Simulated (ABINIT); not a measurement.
# AgBr (Fm-3m): G0W0 in ABINIT against the exchange cutoff, part 2 of 2

Wanted: the cheapest exchange cutoff that holds the gap of AgBr (Fm-3m).

ABINIT 10.8.3; PBE and many-body steps on it, plane waves. Known limits of the many-body steps: not at the basis limit; d shell near the gap, gap tends to lie low; no spin-orbit coupling; coarse k mesh.

So far. Step 2 (Screening, 4×4×4 mesh, 89 bands, screening to 163.3 eV): Local fields lower ε∞ by 7 %. On a Γ-centred mesh this coarse the value itself is usually too large, while a short band sum pulls it down.

The database entry behind the starting cell differs from later determinations by our own check (about 0.6 % short of the room-temperature cell), so it need not match the best structure at ambient conditions.

## Step 4: 14.8 Ha

Level of this step: G0W0 on PBE, plane waves, norm-conserving pseudopotentials (ABINIT).

The self-energy is evaluated for the states that the input lists, and the levels follow from it, in one-shot runs by the linearised quasiparticle equation.

The input, run.abi:

```
acell 3*1.0 Angstrom
rprim 
  -0.000000000000 2.870150000000 2.870150000000
  2.870150000000 0.000000000000 2.870150000000
  2.870150000000 2.870150000000 0.000000000000
ntypat 2
znucl 47 35
natom 2
typat 1 2
xred 
  0.000000000000 0.000000000000 0.000000000000
  0.500000000000 0.500000000000 0.500000000000
pp_dirpath "pseudos"
pseudos "Ag.upf, Br.upf"
ecut 37
ngkpt 4 4 4
nshiftk 1
shiftk 0 0 0
kptopt 1
chksymbreak 0
istwfk *1
occopt 1
irdwfk 1
optdriver 4
nband 89
gwcalctyp 0
ecutsigx 14.8
symsigma 1
nkptgw 2
kptgw 
  0.5000000000 0.0000000000 0.0000000000
  0.0000000000 0.0000000000 0.0000000000
bdgw 
  12 15
  11 17
ecuteps 6
irdscr 1
ppmodel 1
indata_prefix "in"
outdata_prefix "out"
tmpdata_prefix "tmp"
```

Run with:

```
$ OMP_NUM_THREADS=1 mpirun -n 8 abinit run.abi > log
```

The program printed:

```text
.Version 10.8.3 of ABINIT. v10.8.2 released Aug 2026.

 Symmetries : space group Fm -3 m (#225); Bravais cF (face-center cubic)
[... echo of the input left out ...]
== DATASET  1 ==================================================================
-   mpi_nproc: 8, omp_nthreads: 1 (-1 if OMP is not activated)

--- !DatasetInfo
iteration_state: {dtset: 1, }
dimensions: {natom: 2, nkpt: 8, mband: 89, nsppol: 1, nspinor: 1, nspden: 1, mpw: 3479, }
cutoff_energies: {ecut:  37.0, pawecutdg:  -1.0, }
electrons: {nelect:   2.60000000E+01, charge:   0.00000000E+00, occopt:   1.00000000E+00, tsmear:   1.00000000E-02, }

 SIGMA: Calculation of the GW corrections

 Based on a program developped by R.W. Godby, V. Olevano, G. Onida, and L. Reining.
 Incorporated in ABINIT by V. Olevano, G.-M. Rignanese, and M. Torrent.
.Using double precision arithmetic ; gwpc =  8

[... cell and pseudopotentials left out ...]
--------------------------------------------------------------------------------

 ==== K-mesh for the wavefunctions ====
 Number of points in the irreducible wedge :     8
[... list of points left out ...]
 Together with 48 symmetry operations and time-reversal symmetry
 yields    64 points in the full Brillouin Zone.

 ==== Q-mesh for screening function ====
 Number of points in the irreducible wedge :     8
[... list of points left out ...]
 Together with 48 symmetry operations and time-reversal symmetry
 yields    64 points in the full Brillouin Zone.

 vcoul_init : cutoff-mode = AUXILIARY_FUNCTION
 q-points for optical limit:   1
     1)      0.000010    0.000020    0.000030
 setmesh: FFT mesh size selected  =    36x   36x   36
          total number of points  =        46656

 Number of electrons calculated from density =   26.0000; Expected =   26.0000
[...]
number of omega for Sigma on real axis              0
 max omega for Sigma on real axis  [eV]           0.00
 zcut for avoiding poles [eV]                     0.10

 EPSILON^-1 parameters (SCR file):
 dimension of the eps^-1 matrix on file            229
 dimension of the eps^-1 matrix used               229
 number of plane-waves for wavefunctions          3479
 number of bands                                    89
 number of q-points in IBZ                           8
 number of frequencies                               2
 number of real frequencies                          1
 number of imag frequencies                          1

 matrix elements of self-energy operator (all in [eV])

 Perturbative Calculation

--- !SelfEnergy_ee
iteration_state: {dtset: 1, }
kpoint     : [   0.500,    0.000,    0.000, ]
spin       : 1
KS_gap     :    3.739
QP_gap     :    4.208
Delta_QP_KS:    0.469
data: !SigmaeeData |
     Band     E0 <VxcDFT>   SigX SigC(E0)      Z dSigC/dE  Sig(E)    E-E0       E
       12   4.902 -19.825 -23.718   3.554   0.799  -0.252 -20.096  -0.270   4.631
       13   4.902 -19.825 -23.718   3.554   0.799  -0.252 -20.096  -0.270   4.631
       14   8.640  -8.808  -4.730  -3.839   0.833  -0.201  -8.609   0.199   8.840
[...]
--- !SelfEnergy_ee
iteration_state: {dtset: 1, }
kpoint     : [   0.000,    0.000,    0.000, ]
spin       : 1
KS_gap     :    2.604
QP_gap     :    3.740
Delta_QP_KS:    1.136
data: !SigmaeeData |
     Band     E0 <VxcDFT>   SigX SigC(E0)      Z dSigC/dE  Sig(E)    E-E0       E
[...]
16  14.829 -11.431  -6.420  -4.234   0.817  -0.224 -10.796   0.634  15.463
       17  14.829 -11.431  -6.420  -4.234   0.817  -0.224 -10.796   0.634  15.463

== END DATASET(S) ==============================================================
================================================================================

 -outvars: echo values of variables after computation  --------
           etotal      0.0000000000E+00
            nband          89
             nkpt           8
          spgroup         225
 [... the other variables as echoed above ...]

 Calculation completed.
```

Run time: 6.8 s. Hardware: 8 MPI ranks of AMD EPYC 7R43, shared host; peak memory 1.3 GiB.

Numbers from this step:

```
G0W0 gap on the points computed              : 1.328 eV
starting gap on the mesh                     : 0.6721 eV
k of the valence top                         : 0.5, 0, 0
k of the conduction bottom                   : 0, 0, 0
Z at the valence top                         : 0.799
Z at the conduction bottom                   : 0.827
least direct G0W0 gap on the computed points : 3.740 eV
```

The gap on the mesh goes from 0.67 eV to 1.33 eV, a correction of +0.66 eV.

## Step 5: 25.9 Ha

Changes to run.abi since step 4:

```diff
@@ -26,3 +26,3 @@
 gwcalctyp 0
-ecutsigx 14.8
+ecutsigx 25.9
 symsigma 1
```

The program printed:

```text
.Version 10.8.3 of ABINIT. v10.8.2 released Aug 2026.

 Symmetries : space group Fm -3 m (#225); Bravais cF (face-center cubic)
[... echo of the input left out ...]
== DATASET  1 ==================================================================
-   mpi_nproc: 8, omp_nthreads: 1 (-1 if OMP is not activated)

--- !DatasetInfo
iteration_state: {dtset: 1, }
dimensions: {natom: 2, nkpt: 8, mband: 89, nsppol: 1, nspinor: 1, nspden: 1, mpw: 3479, }
cutoff_energies: {ecut:  37.0, pawecutdg:  -1.0, }
[...]
Band     E0 <VxcDFT>   SigX SigC(E0)      Z dSigC/dE  Sig(E)    E-E0       E
[...]
16  14.829 -11.431  -6.536  -4.234   0.817  -0.224 -10.891   0.540  15.368
       17  14.829 -11.431  -6.536  -4.234   0.817  -0.224 -10.891   0.540  15.368

== END DATASET(S) ==============================================================
================================================================================

 -outvars: echo values of variables after computation  --------
           etotal      0.0000000000E+00
            nband          89
             nkpt           8
          spgroup         225
 [... the other variables as echoed above ...]

 Calculation completed.
```

The job ended after 6.8 s (8 MPI ranks; peak memory 1.4 GiB; 51 s of CPU time).

This step gave:

* G0W0 gap on the points computed: 1.548 eV
* starting gap on the mesh: 0.6721 eV
* k of the valence top: 0.5, 0, 0
* k of the conduction bottom: 0, 0, 0
* least direct G0W0 gap on the computed points: 3.717 eV

Against the run before, the gap moves by +0.220 eV.

## Step 6: 37 Ha

Changes to run.abi since step 5:

```diff
@@ -26,3 +26,3 @@
 gwcalctyp 0
-ecutsigx 25.9
+ecutsigx 37
 symsigma 1
```

The program printed:

```text
.Version 10.8.3 of ABINIT. v10.8.2 released Aug 2026.

 Symmetries : space group Fm -3 m (#225); Bravais cF (face-center cubic)
[... echo of the input left out ...]
== DATASET  1 ==================================================================
-   mpi_nproc: 8, omp_nthreads: 1 (-1 if OMP is not activated)

--- !DatasetInfo
iteration_state: {dtset: 1, }
dimensions: {natom: 2, nkpt: 8, mband: 89, nsppol: 1, nspinor: 1, nspden: 1, mpw: 3479, }
cutoff_energies: {ecut:  37.0, pawecutdg:  -1.0, }
[...]
Band     E0 <VxcDFT>   SigX SigC(E0)      Z dSigC/dE  Sig(E)    E-E0       E
[...]
16  14.829 -11.431  -6.553  -4.234   0.817  -0.224 -10.905   0.525  15.354
       17  14.829 -11.431  -6.553  -4.234   0.817  -0.224 -10.905   0.525  15.354

== END DATASET(S) ==============================================================
================================================================================

 -outvars: echo values of variables after computation  --------
           etotal      0.0000000000E+00
            nband          89
             nkpt           8
          spgroup         225
 [... the other variables as echoed above ...]

 Calculation completed.
```

Run time: 6.8 s. Hardware: 8 MPI ranks; peak memory 1.5 GiB.

Numbers from this step:

```
G0W0 gap on the points computed              : 1.581 eV
starting gap on the mesh                     : 0.6721 eV
k of the valence top                         : 0.5, 0, 0
k of the conduction bottom                   : 0, 0, 0
least direct G0W0 gap on the computed points : 3.717 eV
```

Against the run before, the gap moves by +0.033 eV.

## Step 7: Side by side

Times are wall times on 8 MPI ranks of AMD EPYC 7R43, shared host, good to a factor of about two. A run's time includes the screening step that it read.

```csv
run,mesh,bands,screening cutoff (eV),DFT gap (eV),gap on the mesh (eV),direct (eV),ε∞ used,time
7.4 Ha,4×4×4,89,163.3,0.672,0.612,3.394,6.82,25 s
14.8 Ha,4×4×4,89,163.3,0.672,1.328,3.740,6.82,25 s
25.9 Ha,4×4×4,89,163.3,0.672,1.548,3.717,6.82,25 s
37 Ha,4×4×4,89,163.3,0.672,1.581,3.717,6.82,25 s
```

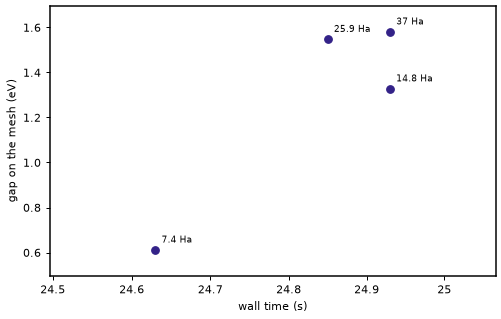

Result against wall time.

## Step 8: What came out

```
7.4 Ha       : 0.612 eV
14.8 Ha      : 1.328 eV
25.9 Ha      : 1.548 eV
37 Ha        : 1.581 eV
known limits : not at the basis limit; d shell near the gap, gap tends to lie low; no spin-orbit coupling; coarse k mesh
```

The setting moved: exchange cutoff. From 7.4 Ha to 37 Ha the gap moves by +0.97 eV. The last step still moves it by +0.033 eV. Bands and screening cutoff are coupled, so a series along one setting does not show full convergence. Below the screening cutoff the correlation part is cut too. Bands and cutoff are finite, so the gap is not at the basis limit. The miss can reach some tenths of an eV and take either sign; the mesh is an error of its own. In the G0W0 runs levels were corrected at 2 k points alone, so a gap called «on the mesh» is the least over those, and an edge elsewhere would be missed. The 4×4×4 mesh is coarse for this cell, which bears on the long-range parts of exchange and screening. A d shell, filled or nearly so, lies near the gap. One-shot GW converges very slowly in bands there, not always from below, and on a semilocal start the gap tends to come out low; starts rich in exact exchange can overshoot instead. The many-body steps are scalar-relativistic: spin-orbit coupling is not in them.

[Paths, hosts, dates, memory and timing lines, banners, echoed tables and standing remarks are left out of the program output.]

[Logs are printed without paths, hosts, clocks, repeated set-up lines and the standing remarks that a program may print on its own settings, such as how far it seeks lower states.]

[Runs of the session that timed out or met a known fault of the program may be left out.]

[Hosts, paths, dates, database ids (printed as entryN), source tags and the programs' standing remarks are cut or masked in the printed files.]

[G0W0 gaps are taken among the corrected bands and points alone; a level outside them can change the order at an edge.]

[Where the unnamed code stands beside ABINIT at settings called matched, ABINIT's density can come from a denser mesh and the files from another edition; pairs whose starting gaps differed by over 0.03 eV were left out, so agreement reads better than it is.]
